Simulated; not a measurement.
# SnP (Fm-3m): coupling and resistivity against added charge

How do λ and ρ of SnP (Fm-3m) move with the band filling?

Method: DFT PBEsol, scalar-relativistic, plane waves, PAW; PAW set soft_1.

## (1) The structure

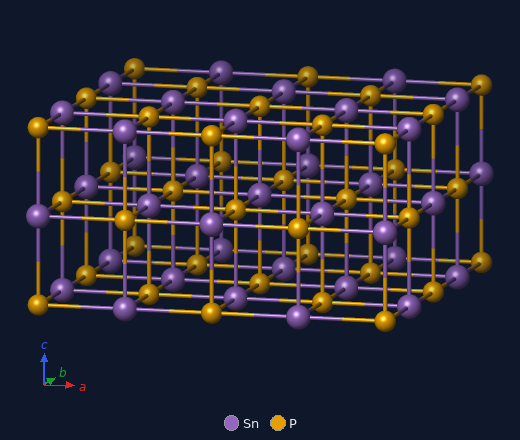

The cell as given, slightly off an axis (tin purple, phosphorus orange). 2×2×1 cells are drawn. This picture shows the conventional cell, with its axes. Some periodic images of atoms are drawn too.

## (2) Relaxation

Lattice constant and positions set the bands and the force constants, so the cell is relaxed first.

Input file input.yaml:

```yaml
crystal:
  lattice:
    - [0.0, 2.7793363473, 2.7793363473]
    - [2.7793363473, 0.0, 2.7793363473]
    - [2.7793363473, 2.7793363473, 0.0]
  atoms:
    - { symbol: Sn, position: [0.5, 0.5, 0.5] }
    - { symbol: P, position: [0.0, 0.0, 0.0] }
kpoints:
  mp_grid: { grid: [10, 10, 10] }
hamiltonian:
  xc: pbesol
  pseudopotentials: { kind: paw, paw: { folder: soft_1 }, xc_functional: pbe }
scf:
  occupations: { method: gaussian, width: 0.1 }
output:
  forces: true
  stress: true
  eigenvalues: true
relax:
  adjacent_minimum: "off"
  f_tol: 0.005
  max_steps: 80
  cell: { stress_tol: 0.05 }
```

Launch:

```bash
dft run input.yaml --threads 4 --pin off --max-ram 12288MiB --backend cpu --events-out ev --progress --plain --runs-dir out
```

Numbers of over 12 decimals in the logs are rounded to 6 here.

The log of the run:

```text
[the first part of the log is left out]
  E_xc         = -197.101875
  E_vxc        = -141.827425  (∫ρ·V_xc dr)
  E_paw        = -4839.346931  (= ΣΔE_a)
  E_vpaw       = -331.450145  (= ΣTr[D̂ρ^β])
  E_aug_tail   = 0.000290  (compensation charges beyond the density's cutoff)
  E_ewald      = -1521.229223
  E_core_change = 0.330936  (= ΣΔE_core)
  E_smearing   = -0.004280  (= −TS)
  E_closure    = -0.000000  (closes the sum)
  Σ components = -6690.017278   (vs F -6690.017278, Δ=0.00e0)
--- Forces (eV/Å), atoms counted from 1 ---
  atom   1  Sn     0.00000000     0.00000000    -0.00000000
  atom   2  P     -0.00000000     0.00000000    -0.00000000
  max |Σ_I F_I| component: 2.85e-29 eV/Å
--- Stress (GPa, compression-positive) ---
       -0.003707      -0.000000      -0.000000
       -0.000000      -0.003707       0.000000
       -0.000000       0.000000      -0.003707
  P = ⅓ Tr σ = -0.0037 GPa (-0.037 kbar)
--- Band table (eV; the first three rows and the last of 47) ---
  k-point 0: bands = ["-10.9642", "-10.9642", "-10.9549", "-10.9549", "-10.9549", "-2.8198", "8.9186", "9.2341", "9.2341", "9.2341", "16.2221", "16.2221", "16.2221", "16.6120"]
  k-point 1: bands = ["-10.9654", "-10.9654", "-10.9544", "-10.9521", "-10.9521", "-2.6854", "7.4178", "9.2445", "9.2445", "10.4729", "15.3919", "15.5349", "15.5349", "16.6125"]
  k-point 2: bands = ["-10.9700", "-10.9700", "-10.9533", "-10.9434", "-10.9434", "-2.2864", "5.6820", "9.2929", "9.2929", "11.3587", "14.1879", "14.1879", "14.5141", "16.9910"]
  k-point 46: bands = ["-11.0110", "-10.9577", "-10.9519", "-10.9302", "-10.9053", "0.6805", "3.4783", "4.9526", "5.7275", "10.6317", "13.8327", "15.1987", "17.1340", "19.4044"]
--- Relaxed structure (4 steps of the walk, 4 accepted, 1 SCFs on fresh bases) ---
  F+E_penalty+E_count = -6690.01727765 eV   max|allowed force component| = 1.519e-29 eV/Å   (the final SCF, on the basis selected at the relaxed cell)
  cell:  # Å, volume = 41.9965 Å³
    - [0, 2.758847, 2.758847]
    - [2.758847, 0, 2.758847]
    - [2.758847, 2.758847, 0]
  atoms:
    - { symbol: Sn, position: [0.5, 0.5, 0.5] }
    - { symbol: P, position: [0, 0, 0] }
```

Elapsed: 2.3 s, on 4 threads of AMD EPYC 9R14 (Zen 4), shared host; peak memory 0.36 GiB; 6.8 s of CPU time.

Step by step:

```
step  energy less that of the first step (eV)  largest force component (eV/Å)  pressure (GPa)  volume (Å³)
   1                                   0.0000                          0.0000           -1.79        42.94
   2                                  -0.0009                          0.0000            1.78        41.16
   3                                  -0.0054                          0.0000           -0.07        42.03
   4                                  -0.0054                          0.0000            0.00        42.00
   5                                  -0.0054                          0.0000            0.00        42.00
```

The log counts 1 steps on a newly chosen plane-wave basis, not all of them marked here; energy and pressure can jump at such steps.

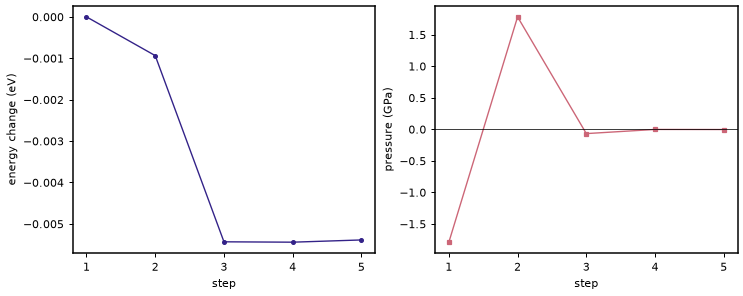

Energy and pressure along the relaxation.

```
conventional cell, symmetrised  before  after  change
                         a (Å)   5.559  5.518  -0.7 %
                         b (Å)   5.559  5.518  -0.7 %
                         c (Å)   5.559  5.518  -0.7 %
              volume (Å³/atom)   21.47  21.00  -2.2 %
```

Final coordinates:

```cif
data_structure
_symmetry_space_group_name_H-M 'P 1'
_symmetry_Int_Tables_number 1
_cell_length_a 3.9016
_cell_length_b 3.9016
_cell_length_c 3.9016
_cell_angle_alpha 60.000
_cell_angle_beta 60.000
_cell_angle_gamma 60.000
_cell_volume 42.00
loop_
_atom_site_label
_atom_site_type_symbol
_atom_site_fract_x
_atom_site_fract_y
_atom_site_fract_z
_atom_site_occupancy
Sn1 Sn 0.50000 0.50000 0.50000 1
P2 P 0.00000 0.00000 0.00000 1
```

Numbers from this step:

- pressure: -0.003707 GPa
- volume per atom: 21.00 Å³/atom
- metallic on mesh: yes
- gap on the k-mesh: 0 eV

The largest force is now zero by symmetry and the largest stress component 0.0037 GPa, small enough for phonons.

## (3) Resistivity: q 2×2×2, k 8×8×8, scattering 12×12×12

Phonons, couplings and the Boltzmann equation in one run.

Input file input.yaml:

```yaml
crystal:
  lattice:
    - [0.0, 2.7588467594, 2.7588467594]
    - [2.7588467594, 0.0, 2.7588467594]
    - [2.7588467594, 2.7588467594, 0.0]
  atoms:
    - { symbol: Sn, position: [0.5, 0.5, 0.5] }
    - { symbol: P, position: [0.0, 0.0, 0.0] }
kpoints:
  mp_grid: { grid: [8, 8, 8] }
hamiltonian:
  xc: pbesol
  pseudopotentials: { kind: paw, paw: { folder: soft_1 }, xc_functional: pbe }
scf:
  occupations: { method: methfessel_paxton, width: 0.2 }
output:
  eigenvalues: true
phonons:
  method: dfpt
  qmesh: [2, 2, 2]
  temperatures: { t_max: 1000, t_step: 50 }
  qpath:
    path:
      - [[0.0, 0.0, 0.0], [0.5, 0.0, 0.5], [0.625, 0.25, 0.625]]
      - [[0.375, 0.375, 0.75], [0.0, 0.0, 0.0], [0.5, 0.5, 0.5], [0.5, 0.25, 0.75], [0.5, 0.0, 0.5]]
    npoints: 10
  electrical_resistivity:
    mesh: [12, 12, 12]
    temperatures: [20.0, 50.0, 77.0, 100.0, 150.0, 200.0, 300.0, 400.0, 600.0, 800.0]
```

The log of the run:

```text
[...]
Crystal: 2 atoms, lattice volume = 41.996 Å³
Basis set: ecut = 420 eV, 869 PW (Γ), exchange–correlation on 54×54×54 points (8 copies of the dense FFT grid, shifted against one another)
Bands: 14, of which v1, the nominal top of the filled ones, is band 10 counted from 1 (9 counted from 0)
Symmetry: 48 space group operations
k-points: 29 of 512
[...]
SCF iter   1: F=—  HF=-6690.091503 eV  |F-HF|=—  |Δ(HF+E_count)|=         —  Δρ=2.40e-2  dr2=3.66e-1  ethr=3.10e-3  ⟨swp⟩=6.0  Hψ=2545  notcnv=0
[...]
SCF iter   8: F=-6689.991907 eV  HF=-6689.991907 eV  |F-HF|=1.82e-12  |Δ(HF+E_count)|=   1.25e-9  S|Δr|=    0.00e0  Δρ=7.84e-8  dr2=4.56e-12  ethr=1.00e-12  ⟨swp⟩=8.1  Hψ=2924  notcnv=0
SCF 1 converged in 8 iterations: F = -6689.991907 eV  dr2 = 4.56e-12
[...]
phonons: the bands overlap, so this run is a metal and interpolates without the dipole-dipole term. If the crystal is really an insulator or semiconductor, its LO-TO splitting is missing
NSCF: frozen V_eff on 29 k-points
[...]
DFPT response loops at q = (0, 0, 0) (fractional): preconditioner auto → Kerker (q_TF=auto, 2.390 Å⁻¹) (partly filled bands, converged f_vac=0.000); β = 1.00, the filter's whole step (`scf.mixing.beta` (0.50) is not read by the response loops under this deck's `scf.mixing.preconditioner`; to damp them name `kerker` or `kerker_dos`, under which they read `scf.mixing.beta`, and type it under 1.00, their step now; both keys bind the ground state too); Broyden in place of MSR1
[...]
SCF iter   1: F=—  HF=-6690.091503 eV  |F-HF|=—  |Δ(HF+E_count)|=         —  Δρ=2.40e-2  dr2=3.66e-1  ethr=3.10e-3  ⟨swp⟩=6.0  Hψ=2545  notcnv=0
[...]
SCF iter   8: F=-6689.991907 eV  HF=-6689.991907 eV  |F-HF|=9.09e-13  |Δ(HF+E_count)|=   1.25e-9  S|Δr|=    0.00e0  Δρ=7.86e-8  dr2=4.60e-12  ethr=1.00e-12  ⟨swp⟩=2.7  Hψ=1414  notcnv=0
SCF 2 converged in 8 iterations: F = -6689.991907 eV  dr2 = 4.60e-12
[...]
SCF converged after 8 iterations
Stability not checked: this state was not tested for a lower state beside it, because cold or Methfessel-Paxton smearing, or corrected tetrahedra, fill the levels in a way that the test cannot read (fill_not_monotonic; see scf.lower_state_search)
Free energy (F): -6689.991907 eV
[...]
Internal energy: -6689.992214 eV  (E = F + TS)
E sigma→0 (E₀):  -6689.991984 eV
Entropy (-TS):   0.000306 eV (0.153 meV/atom)
Fermi energy:    10.525876 eV
Step filling:    the computed levels leave a gap of 0.0235 eV = 0.1 smearing widths at the electron count; against every level under it full and every level over it empty, smearing changes F+E_penalty+E_count by -2.285 meV and its σ→0 estimate by -2.362 meV
[...]
--- Band table (eV; the first three rows and the last of 29) ---
  k-point 0: bands = [... 6 lower, 8.9135, 9.2256, 9.2256, 9.2256, 16.2202, 16.2202, 16.2202, 16.6139]
  k-point 1: bands = [... 6 lower, 6.9814, 9.2433, 9.2433, 10.7438, 15.1469, 15.1972, 15.1972, 16.7416]
  k-point 2: bands = [... 6 lower, 4.8197, 9.3327, 9.3327, 11.5623, 13.5707, 13.5707, 14.1733, 17.3126]
  k-point 28: bands = [... 6 lower, 3.3547, 5.3131, 5.3131, 11.3866, 13.0032, 16.1539, 16.1539, 19.9135]
--- Phonons (Γ-DFPT): 2 representative perturbations + reference (Σ response iterations 7) ---
  ASR residual: 5.533e-5 → 0.000e0 eV/Å²; symmetrization residual: 1.397e-7 eV/Å²
  ASR residual per site (eV/Å²): 1.66e-5 5.53e-5
  Γ frequencies (cm⁻¹): 0.00 0.00 0.00 137.97 137.97 137.97
--- Phonons (arbitrary-q DFPT): 3 irreducible q on the 2×2×2 mesh ---
  q = [0.0000, 0.0000, 0.0000] (star 1, of the zone-centre solve; hermiticity 1.63e-7, symmetrization 8.81e-12): -0.00 0.00 0.00 137.97 137.97 137.97
  q = [0.0000, 0.0000, -0.5000] (star 4, 2 solved perturbations on 150 of 512 k-point pairs; hermiticity 9.04e-14, symmetrization 1.51e-12): 109.56 109.56 160.26 215.61 215.61 230.60
  q = [0.0000, -0.5000, -0.5000] (star 3, 4 solved perturbations in 308 linear systems a pass and spin channel, the states on 95 of 512 k-point pairs; hermiticity 5.54e-8, symmetrization 7.33e-13): 60.85 60.85 86.88 184.94 184.94 241.93
  sum rule: each row above includes the acoustic sum rule's correction from the zone centre's row sums; it moved no ω² by more than (0.70 cm⁻¹)²
  mesh force constants: q→R imaginary residual 2.69e-17; ASR residual 5.533e-5 → 0.000e0 eV/Å²; symmetrization residual 4.441e-15 eV/Å²
  interpolated dispersion: 62 rows × 6 modes
  density of states and harmonic sums: on the 20×20×20 q-mesh, interpolated from the force constants of a 2×2×2 supercell (no non-analytic term)
  largest difference from the sums on the solved wave vectors: F 5.84e-2 eV, S 9.07e-5 and C_V 3.23e-5 eV/K
  zero-point energy: 0.056608 eV/cell   skipped modes (ω ≤ 0): 3   left out of the sums: 6.25e-5 of the cell's modes: C_V's classical limit lies that fraction below 3 k_B per atom; for a crystal, a wire or a layer, F and S can be off by more, and a phonons.interpolated_qmesh denser along its periods is the remedy for the sampling
--- Electrical resistivity: potentials and phonons of a 2×2×2 supercell ---
  scattering by harmonic phonons alone, with no dipole-dipole term; scattering by other electrons, impurities, surfaces and spin disorder is left out, and so is spin–orbit coupling
  the resistivity is that of a variational response, whose dependence on the energy is improved iteratively
  at the Fermi level of each mesh (of a tensor a third of its trace):
           mesh   spin    states/(eV spin)  plasma energy (eV)         λ      λ_tr    ħω_log (meV)
       12×12×12                     0.3273              8.5501    0.4701    0.5164          20.838
          6×6×6                     0.3449              7.5767    0.4675    0.5145          20.975
          3×3×3                     0.3902              5.2960    0.6226    0.7058          21.220
  resistivity on the deck's mesh, µΩ·cm:
     T (K)       trace/3  mesh converged            xx            yy            zz    lowest order   relaxation time
     20.00     5.1362e-3              no     5.1362e-3     5.1362e-3     5.1362e-3       8.3742e-3         6.7497e-3
     50.00     1.8647e-1              no     1.8647e-1     1.8647e-1     1.8647e-1       2.6807e-1         2.0527e-1
     77.00     7.2421e-1              no     7.2421e-1     7.2421e-1     7.2421e-1       9.1828e-1         7.3289e-1
    100.00      1.4123e0              no      1.4123e0      1.4123e0      1.4123e0        1.6332e0          1.3694e0
    150.00      3.1055e0              no      3.1055e0      3.1055e0      3.1055e0        3.2803e0          2.9009e0
    200.00      4.7536e0              no      4.7536e0      4.7536e0      4.7536e0        4.8910e0          4.3948e0
    300.00      7.8460e0              no      7.8460e0      7.8460e0      7.8460e0        7.9766e0          7.2148e0
    400.00      1.0807e1              no      1.0807e1      1.0807e1      1.0807e1        1.0965e1          9.9231e0
    600.00      1.6590e1              no      1.6590e1      1.6590e1      1.6590e1        1.6840e1          1.5222e1
    800.00      2.2314e1              no      2.2314e1      2.2314e1      2.2314e1        2.2689e1          2.0472e1
  mean free path at 20 K (of a tensor a third of its trace): 22696 nm by what each carries, 17973 by the Fermi surface alone
  Hall coefficient in a weak field at 20 K (a third of the trace): -2.297e-10 m³/C (as a tensor it moves by 26.7 % between the two finest meshes); by each state's relaxation time: -2.328e-10 m³/C; by a constant relaxation time: -1.749e-10 m³/C
[...]
the resistivity times a path that all electrons share, by the Fermi surface of the deck's mesh alone (a third of the trace): 9.231e-16 Ω·m²
  not converged in the mesh (the resistivity at 20 K by 5.77 %; the resistivity at 50 K by 28.78 %; the resistivity at 77 K by 26.68 %; the resistivity at 100 K by 26.01 %; the resistivity at 150 K by 26.14 %; the resistivity at 200 K by 26.38 %; the resistivity at 300 K by 26.62 %; the resistivity at 400 K by 26.75 %; the resistivity at 600 K by 27.01 %; the resistivity at 800 K by 27.42 %): between neighbouring mes [...]
  vibrations of 8 cells: unjudged by the run; compare a larger repeat
  the changes of the potential over all sites missed a rigid shift's by 0.00 % (the site terms' by 0.02 %)
  at the force constants' own smearing the fine mesh and the k-points of their solves give squared frequencies that differ by 7.6 % of the larger at the most, at (0, -0.5, -0.5)
```

The job ended after 28 s (4 threads; peak memory 1.6 GiB).

The column dr2 measures how far the density is from self-consistency, as an energy; F and HF (Harris–Foulkes) agree once it is small.

This step gave:

```
zero point energy                                                              : 0.05661 eV/cell
share of imaginary modes in the plain interpolation between solved wavevectors : 0
highest frequency, solved or plainly interpolated                              : 241.9 cm⁻¹
Debye temperature (second moment)                                              : 302 K
resistivity at 300 K                                                           : 7.846 μΩ cm
coupling constant λ                                                            : 0.4701
density of states at the Fermi level                                           : 0.3273 states/eV a spin and cell
log mean phonon energy ħω_log                                                  : 20.84 meV
transport coupling constant λ_tr                                               : 0.5164, 0.5164, 0.5164 (xx, yy, zz)
Drude plasma energy                                                            : 8.55, 8.55, 8.55 eV (xx, yy, zz)
resistivity times mean free path                                               : 9.231, 9.231, 9.231 × 10⁻¹⁶ Ω m² (xx, yy, zz)
second-moment phonon energy ħω₂                                                : 23.2 meV, from the broadened α²F curve
coupling λ by branch                                                           : 0.0241, 0.0401, 0.0455, 0.156, 0.1, 0.105 (branches by rank of frequency)
```

Solved on the 2×2×2 mesh alone; all other wavevectors are interpolated. Phonon branches along the path, in cm⁻¹:

```
    point  branch 1  branch 2  branch 3  branch 4  branch 5  branch 6
        Γ         0         0         0       138       138       138
        X        61        61        87       185       185       242
        U        80        99       104       199       205       238
jump to K        80        99       104       199       205       238
        Γ         0         0         0       138       138       138
        L       110       110       160       216       216       231
        W        95        95        97       192       226       226
        X        61        61        87       185       185       242
```

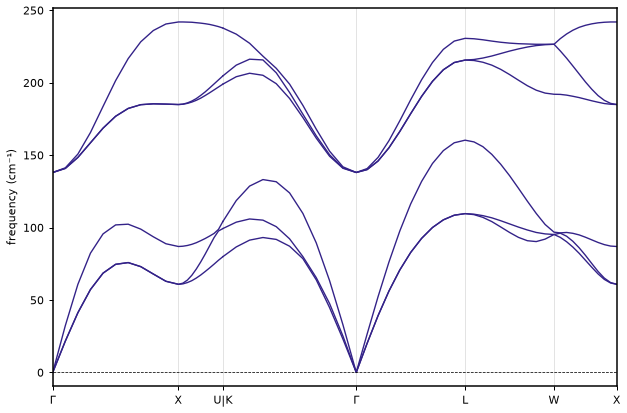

Phonon branches along the path.

The Eliashberg function α²F has structure finer than the step of the table below, so its rows give means over 2 meV, whole bins alone (the curve runs from 0.122 to 31.1 meV). Peaks (meV: height): α²F 27.2: 0.846, 28.9: 1.32; α²F tr 27.2: 0.990, 28.9: 1.50.

Eliashberg function α²F against phonon energy; means over each step:

```
phonon energy (meV)      α²F   α²F tr
                  2   2.3e-4   9.0e-5
                  4  0.00278  0.00139
                  6  0.00663  0.00389
                  8   0.0230   0.0183
                 10   0.0598   0.0486
                 12   0.0853   0.0793
                 14   0.0529   0.0427
                 16   0.0744   0.0665
                 18    0.119    0.142
                 20    0.133    0.162
                 22    0.182    0.218
                 24    0.340    0.421
                 26    0.584    0.685
                 28    0.613    0.694
                 30    0.340    0.379
```

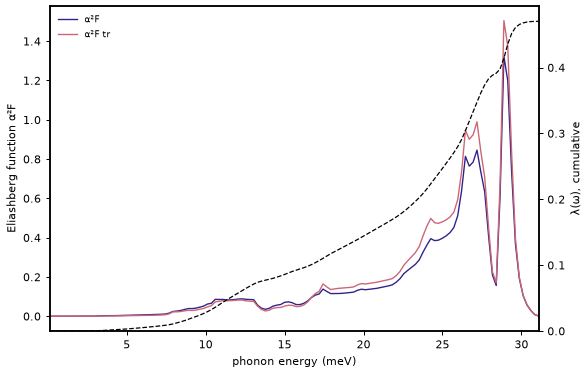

Eliashberg function α²F against phonon energy. The dashed line is the running λ.

Phonon-limited, linearised Boltzmann equation on a 12x12x12 mesh. Table of resistivity, along x by temperature:

```
temperature (K)  resistivity, along x (μΩ cm)
             20                       0.00514
             50                         0.186
             77                         0.724
            100                          1.41
            150                          3.10
            200                          4.75
            300                          7.85
            400                          10.8
            600                          16.6
            800                          22.3
```

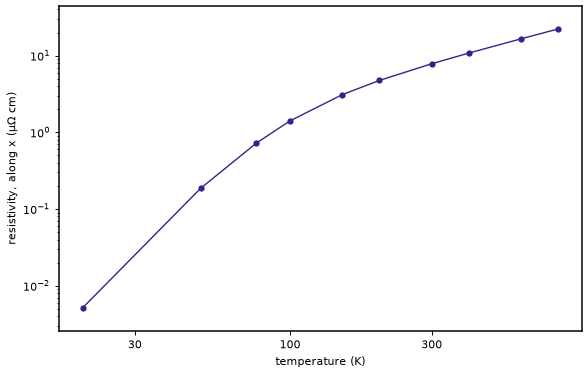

Resistivity, along x against temperature.

Resistivity, by row:

```
T (K)  ρ_xx (μΩ cm)      ρ_yy      ρ_zz  ρ by Ziman's lowest order, mean  ρ by relaxation times, mean  within 2 % of the coarser mesh
   20      0.005136  0.005136  0.005136                         0.008374                      0.00675                              no
   50        0.1865    0.1865    0.1865                           0.2681                       0.2053                              no
   77        0.7242    0.7242    0.7242                           0.9183                       0.7329                              no
  100         1.412     1.412     1.412                            1.633                        1.369                              no
  150         3.105     3.105     3.105                             3.28                        2.901                              no
  200         4.754     4.754     4.754                            4.891                        4.395                              no
  300         7.846     7.846     7.846                            7.977                        7.215                              no
  400         10.81     10.81     10.81                            10.97                        9.923                              no
  600         16.59     16.59     16.59                            16.84                        15.22                              no
  800         22.31     22.31     22.31                            22.69                        20.47                              no
```

[end of part 1 of 5]

[Logs are printed without paths, hosts, clocks, repeated set-up lines and the standing remarks that a program may print on its own settings, such as how far it seeks lower states.]

[Hosts, paths, dates, database ids (printed as entryN), source tags and the programs' standing remarks are cut or masked in the printed files.]
